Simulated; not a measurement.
## Tc of GeRh (Pnma) from its phonons

Wanted: λ, ω_log and Tc of GeRh (Pnma). The cell shown first is a relaxed one, from steps not shown here.

Calculated with an electronic-structure code; DFT PBEsol, scalar-relativistic, plane waves, PAW; PAW set soft_1.

**What experiment says.**

“Strong Electron-Phonon Coupling Superconductivity Induced by a Low-lying Phonon in IrGe” (2018, arxiv:1803.07238) quotes from earlier work for RhGe (bulk crystal): superconducting transition temperature (previously reported Tc) 0.96 K.

Most raw output is cut from this account.

**1. The cell after earlier relaxation steps**

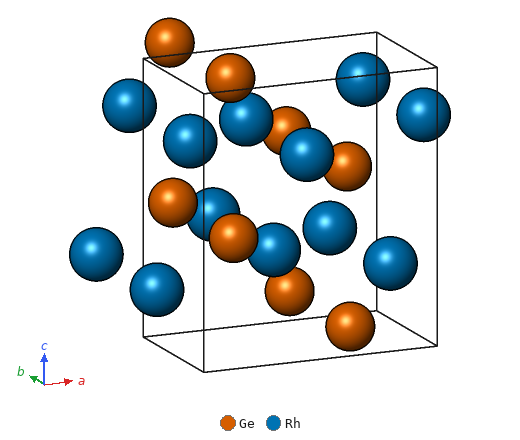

The starting structure, seen slightly off an axis (germanium orange, rhodium blue). 1×2×1 cells are drawn. Some periodic images of atoms are drawn too.

**2. Coupling and resistivity: q 2×3×2, k 6×9×4, scattering 8×12×8**

The run that gives the couplings also evaluates McMillan's and Allen and Dynes's formulas and, where asked, the Eliashberg equations, over a range of μ*.

The input, input.yaml:

```yaml
crystal:
  lattice:
    - [5.6305781453, 0.0, 0.0]
    - [0.0, 3.326587869, 0.0]
    - [0.0, 0.0, 6.3624895527]
  atoms:
    - { symbol: Ge, position: [0.808029593, 0.75, 0.5675446803] }
    - { symbol: Ge, position: [0.191970407, 0.25, 0.4324553197] }
    - { symbol: Ge, position: [0.691970407, 0.25, 0.0675446803] }
    - { symbol: Ge, position: [0.308029593, 0.75, 0.9324553197] }
    - { symbol: Rh, position: [0.9939187089, 0.75, 0.2021635208] }
    - { symbol: Rh, position: [0.0060812911, 0.25, 0.7978364792] }
    - { symbol: Rh, position: [0.5060812911, 0.25, 0.7021635208] }
    - { symbol: Rh, position: [0.4939187089, 0.75, 0.2978364792] }
kpoints:
  mp_grid: { grid: [6, 9, 4] }
hamiltonian:
  xc: pbesol
  pseudopotentials: { kind: paw, paw: { folder: soft_1 }, xc_functional: pbe }
scf:
  occupations: { method: methfessel_paxton, width: 0.2 }
output:
  eigenvalues: true
phonons:
  method: dfpt
  qmesh: [2, 3, 2]
  temperatures: { t_max: 1000, t_step: 50 }
  qpath:
    path:
      - [[0.0, 0.0, 0.0], [0.5, 0.0, 0.0], [0.5, 0.5, 0.0], [0.0, 0.5, 0.0], [0.0, 0.0, 0.0], [0.0, 0.0, 0.5], [0.5, 0.0, 0.5], [0.5, 0.5, 0.5], [0.0, 0.5, 0.5], [0.0, 0.0, 0.5]]
      - [[0.5, 0.0, 0.0], [0.5, 0.0, 0.5]]
    npoints: 6
  electrical_resistivity:
    mesh: [8, 12, 8]
    temperatures: [20.0, 50.0, 80.0, 100.0, 150.0, 200.0, 273.0, 300.0, 400.0, 500.0, 600.0, 800.0]
  superconductivity: { mesh: [8, 12, 8] }
```

The run is started by

```bash
dft run input.yaml --threads 16 --pin off --max-ram 92160MiB --backend cuda --events-out ev --progress --plain --runs-dir out --max-vram 78GiB
```

It took 2.3 min on 1 × NVIDIA GB200 with 16 threads of Arm Neoverse V2, shared host; peak memory 6.6 GiB; 17 min of CPU time.

This step gave:

* volume per atom: 14.90 Å³/atom
* metallic on mesh: yes
* gap on the k-mesh: 0 eV
* zero point energy: 0.2568 eV/cell
* share of imaginary modes: 0
* highest frequency on the path or at a solved wavevector: 266 cm⁻¹
* Debye temperature (second moment): 341 K
* resistivity at 300 K: 70.25 μΩ cm, mean of the axes
* coupling constant λ: 0.6708
* density of states at the Fermi level: 1.905 states/eV a spin and cell
* log mean phonon energy ħω_log: 9.429 meV
* transport coupling constant λ_tr: 0.7002, 0.7028, 0.7749 (xx, yy, zz)
* Drude plasma energy: 2.489, 5.791, 3.453 eV (xx, yy, zz)
* resistivity times mean free path: 31.23, 7.496, 18.39 × 10⁻¹⁶ Ω m² (xx, yy, zz)
* second-moment phonon energy ħω₂: 14.34 meV

Transition temperatures:

```tsv
μ*	McMillan Tc (K)	Allen–Dynes Tc (K)	isotropic Fermi-surface Tc (K)	isotropic full bandwidth Tc (K)	anisotropic Fermi-surface Tc (K)	anisotropic full bandwidth Tc (K)	anisotropic narrow window Tc (K)
0.08	4.04	4.22	3.74	3.74	4.27	4.26	4.26
0.1	3.42	3.56	3.07	3.06	3.6	3.6	3.6
0.12	2.84	2.94	2.47	2.47	3.01	3.01	3.01
0.13	2.57	2.66	2.2	2.2	2.74	2.74	2.74
0.14	2.31	2.38	1.95	1.95	2.49	2.48	2.49
0.16	1.82	1.88	1.5	1.5	2.03	2.03	2.03
0.2	1.03	1.06	0.829	0.828	1.31	1.31	1.31
```

**3. Electron–phonon run: q 2×4×2, k 6×12×6, scattering 12×16×8**

The next rung changes the q mesh, which sets the reach of the force constants and couplings; the k mesh of the density and its response; the scattering mesh, which samples the Fermi surface.

input.yaml: that of step 2 with these lines changed.

```diff
@@ -15,3 +15,3 @@
 kpoints:
-  mp_grid: { grid: [6, 9, 4] }
+  mp_grid: { grid: [6, 12, 6] }
 hamiltonian:
@@ -25,3 +25,3 @@
   method: dfpt
-  qmesh: [2, 3, 2]
+  qmesh: [2, 4, 2]
   temperatures: { t_max: 1000, t_step: 50 }
@@ -33,4 +33,4 @@
   electrical_resistivity:
-    mesh: [8, 12, 8]
+    mesh: [12, 16, 8]
     temperatures: [20.0, 50.0, 80.0, 100.0, 150.0, 200.0, 273.0, 300.0, 400.0, 500.0, 600.0, 800.0]
-  superconductivity: { mesh: [8, 12, 8] }
+  superconductivity: { mesh: [12, 16, 8] }
```

Run time: 3.7 min. Hardware: 1 × NVIDIA GB200 with 16 threads; peak memory 8.3 GiB.

This step gave:

| Property | Result |
| --- | --- |
| zero point energy | 0.2582 eV/cell |
| highest frequency on the path or at a solved wavevector | 266.5 cm⁻¹ |
| Debye temperature (second moment) | 342 K |
| resistivity at 300 K | 75.08 μΩ cm, mean of the axes |
| coupling constant λ | 0.7299 |
| density of states at the Fermi level | 1.968 states/eV a spin and cell |
| log mean phonon energy ħω_log | 9.17 meV |
| transport coupling constant λ_tr | 0.7215, 0.7496, 0.8128 (xx, yy, zz) |
| Drude plasma energy | 2.534, 5.781, 3.323 eV (xx, yy, zz) |
| resistivity times mean free path | 30.04, 7.232, 19.82 × 10⁻¹⁶ Ω m² (xx, yy, zz) |
| second-moment phonon energy ħω₂ | 14.24 meV |

Transition temperatures:

```tsv
μ*	McMillan Tc (K)	Allen–Dynes Tc (K)	isotropic Fermi-surface Tc (K)	isotropic full bandwidth Tc (K)	anisotropic Fermi-surface Tc (K)	anisotropic full bandwidth Tc (K)	anisotropic narrow window Tc (K)
0.08	4.73	4.97	4.43	4.46	4.97	5.11	5.09
0.1	4.09	4.28	3.71	3.73	4.26	4.39	4.38
0.12	3.48	3.63	3.06	3.08	3.63	3.75	3.73
0.13	3.19	3.32	2.77	2.78	3.33	3.45	3.43
0.14	2.91	3.02	2.49	2.5	3.06	3.17	3.15
0.16	2.38	2.47	1.98	1.99	2.56	2.65	2.64
0.2	1.48	1.52	1.19	1.19	1.73	1.81	1.8
```

The Eliashberg function α²F has structure finer than the step of the table below, so its rows give means over 2 meV, whole bins alone (the curve runs from 0.129 to 32.9 meV). Peaks (meV: height): α²F 8.9: 0.42, 17.9: 0.159, 22.8: 0.192, 25.2: 0.174, 31.1: 0.396; α²F tr 8.9: 0.376, 16.9: 0.172, 22.8: 0.184, 25.2: 0.172, 31.1: 0.380.

Eliashberg function α²F against phonon energy; means over each step:

```tsv
phonon energy (meV)	α²F	α²F tr
2	0.00401	0.00440
4	0.146	0.170
6	0.160	0.174
8	0.245	0.232
10	0.251	0.244
12	0.0808	0.0878
14	0.0850	0.0909
16	0.111	0.118
18	0.129	0.133
20	0.0810	0.0868
22	0.117	0.117
24	0.110	0.103
26	0.132	0.132
28	0.0998	0.104
30	0.187	0.184
```

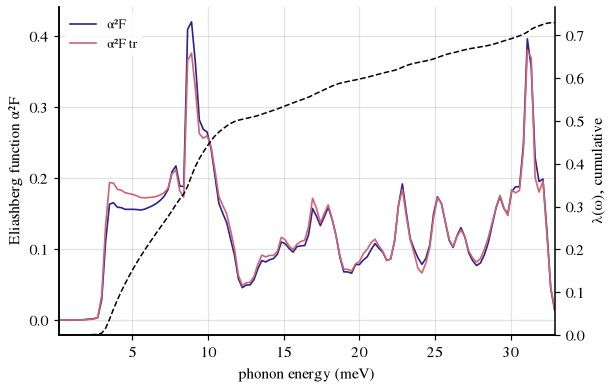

Eliashberg function α²F, plotted against phonon energy. The dashed line is the running λ.

The Eliashberg function α²F has structure finer than the step of the table below, so its rows give means over 2 meV, whole bins alone (the curve runs from 0.129 to 32.9 meV). Peaks (meV: height): α²F 8.9: 0.42, 17.9: 0.159, 22.8: 0.192, 25.2: 0.174, 31.1: 0.396; Ge 8.9: 0.129, 22.8: 0.112, 25.2: 0.102, 31.1: 0.281; Rh 8.9: 0.291, 16.9: 0.111, 22.8: 0.0795, 25.2: 0.0721, 31.4: 0.116.

Table of Eliashberg function α²F by phonon energy; means over each step:

```tsv
phonon energy (meV)	α²F	Ge	Rh
2	0.00401	0.00153	0.00248
4	0.146	0.0515	0.0946
6	0.160	0.0549	0.105
8	0.245	0.0795	0.166
10	0.251	0.0769	0.174
12	0.0808	0.0253	0.0554
14	0.0850	0.0256	0.0593
16	0.111	0.0324	0.0784
18	0.129	0.0409	0.0881
20	0.0810	0.0392	0.0417
22	0.117	0.0636	0.0532
24	0.110	0.0637	0.0458
26	0.132	0.0838	0.0487
28	0.0998	0.0683	0.0315
30	0.187	0.126	0.0614
```

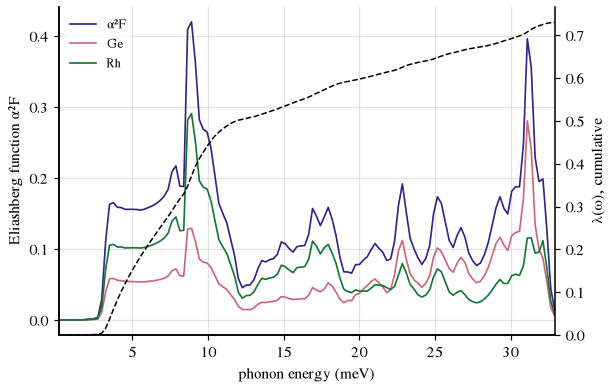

Eliashberg function α²F, plotted against phonon energy. The dashed line is the running λ.

Anisotropic full-bandwidth solution, weighted at the Fermi level. Gaps:

```tsv
mu*	T (K)	mean gap (meV)	5 % (meV)	95 % (meV)	mean Z
0.1	1.1	0.643	0.403	0.834	1.72
0.1	2.2	0.612	0.382	0.794	1.72
0.1	3.29	0.494	0.306	0.64	1.72
0.1	3.95	0.334	0.206	0.433	1.73
0.13	0.862	0.488	0.282	0.65	1.72
0.13	1.72	0.463	0.265	0.617	1.72
0.13	2.59	0.372	0.211	0.495	1.73
0.13	3.1	0.251	0.142	0.334	1.73
0.16	0.663	0.363	0.188	0.497	1.73
0.16	1.33	0.343	0.177	0.47	1.73
0.16	1.99	0.274	0.14	0.376	1.73
0.16	2.39	0.184	0.0935	0.253	1.73
```

Table of dTc/da2F by phonon energy:

```tsv
phonon energy (meV)	dTc/da2F (K/meV)
2.5	4.55
5.0	3.68
7.5	2.96
10.0	2.44
12.5	2.06
15.0	1.78
17.5	1.55
20.0	1.37
22.5	1.22
25.0	1.11
27.5	1.000
30.0	0.912
32.5	0.836
```

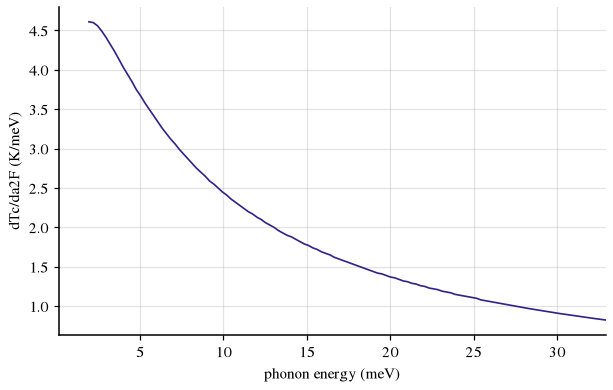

dTc/da2F, plotted against phonon energy.

The share of the Fermi-level states by lambda of a state:

```tsv
lambda of a state	share of the Fermi-level states
0.317	0.0223
0.405	0.0349
0.493	0.101
0.581	0.167
0.669	0.156
0.757	0.211
0.845	0.150
0.932	0.0889
1.020	0.0254
1.110	0
1.200	0.0121
1.280	0.0069
1.370	0.0048
1.460	0
1.550	0
1.640	0.0168
1.720	0
1.810	6.0e-4
1.900	0.0011
1.990	0
2.070	0
2.160	3.0e-4
2.250	0
2.340	0.0014
```

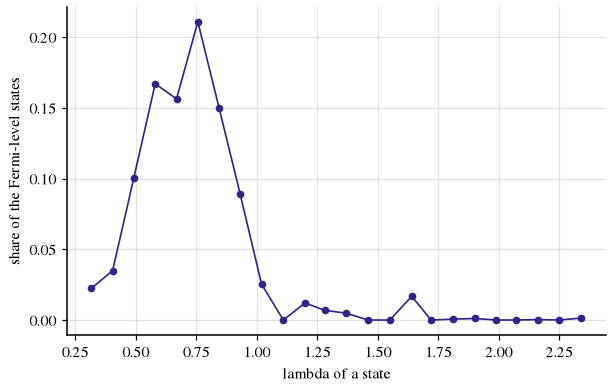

Share of the Fermi-level states against lambda of a state.

**4. Outcome**

```
meshes                                 : q 2×4×2, k 6×12×6, scattering 12×16×8
coupling constant λ                    : 0.730
log mean phonon energy ħω_log          : 9.17 meV
Allen–Dynes Tc at μ* = 0.1             : 4.28 K
Allen–Dynes Tc at μ* = 0.13            : 3.32 K
anisotropic Eliashberg Tc at μ* = 0.1  : 4.39 K
anisotropic Eliashberg Tc at μ* = 0.13 : 3.45 K
```

In the last run (PBEsol, q 2×4×2, k 6×12×6, scattering 12×16×8), with λ = 0.73 and ħω_log = 9.17 meV, Tc at μ* = 0.13 is 3.2 K by McMillan's formula, 3.3 K by Allen and Dynes's and 3.5 K by the anisotropic Eliashberg equations. Raising μ* from 0.10 to 0.16 lowers the Allen–Dynes value from 4.3 to 2.5 K. The mean gap at a quarter of Tc gives 2Δ/k_B Tc = 3.28, against 3.53 in weak-coupling theory. The gap spreads from 0.28 to 0.65 meV over nine tenths of the Fermi surface. By the run's own test λ is not converged in the fine mesh: it moves by 12 % between the two finest. The run's transport test calls it not converged in the mesh; ρ(300 K) moves by 9 % in the component that moves most. λ of these runs moves by 12 to 12 % between their two finest meshes, and Tc by more, so small gaps between the runs or to the measured value rank nothing. Over the runs, λ takes the values 0.671 and 0.730, in the order shown. μ* is a typed number, phonons are harmonic, and spin fluctuations are left out; at μ* = 0.13 McMillan's formula turns 1 % in λ into about 2.7 % in Tc.

Calculation against experiment:

| quantity | measured | Allen–Dynes, PBEsol, q 2×3×2, fine 8×12×8 | Eliashberg, PBEsol, q 2×3×2, fine 8×12×8 | Allen–Dynes, PBEsol, q 2×4×2, fine 12×16×8 | Eliashberg, PBEsol, q 2×4×2, fine 12×16×8 |
| --- | --- | --- | --- | --- | --- |
| superconducting transition temperature (μ* = 0.13) (kelvin) | 0.96 | 2.66 (+177.1 %) | 2.74 (+185.4 %) | 3.32 (+245.8 %) | 3.45 (+259.4 %) |

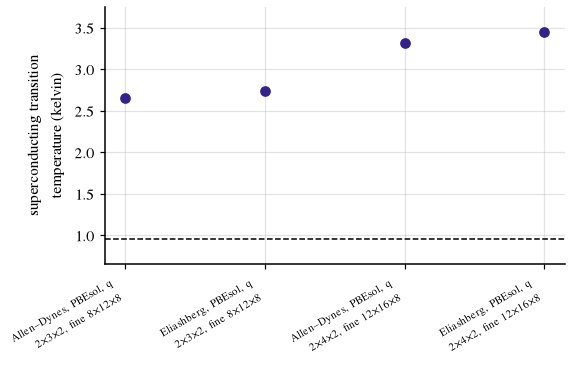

The superconducting transition temperature by level; the dashed line is the measured value.

Measured values from arxiv:1803.07238 (2018).

Verdict: For the superconducting transition temperature, of the levels listed nearest comes Allen–Dynes, PBEsol, q 2×3×2, fine 8×12×8 (+177.1 %, a clear miss) and farthest Eliashberg, PBEsol, q 2×4×2, fine 12×16×8 (+259.4 %, a clear miss). Limits of convergence are named above.

[Logs are printed without paths, hosts, clocks, repeated set-up lines and the standing remarks that a program may print on its own settings, such as how far it seeks lower states.]

[Hosts, paths, dates, database ids (printed as entryN), source tags and the programs' standing remarks are cut or masked in the printed files.]
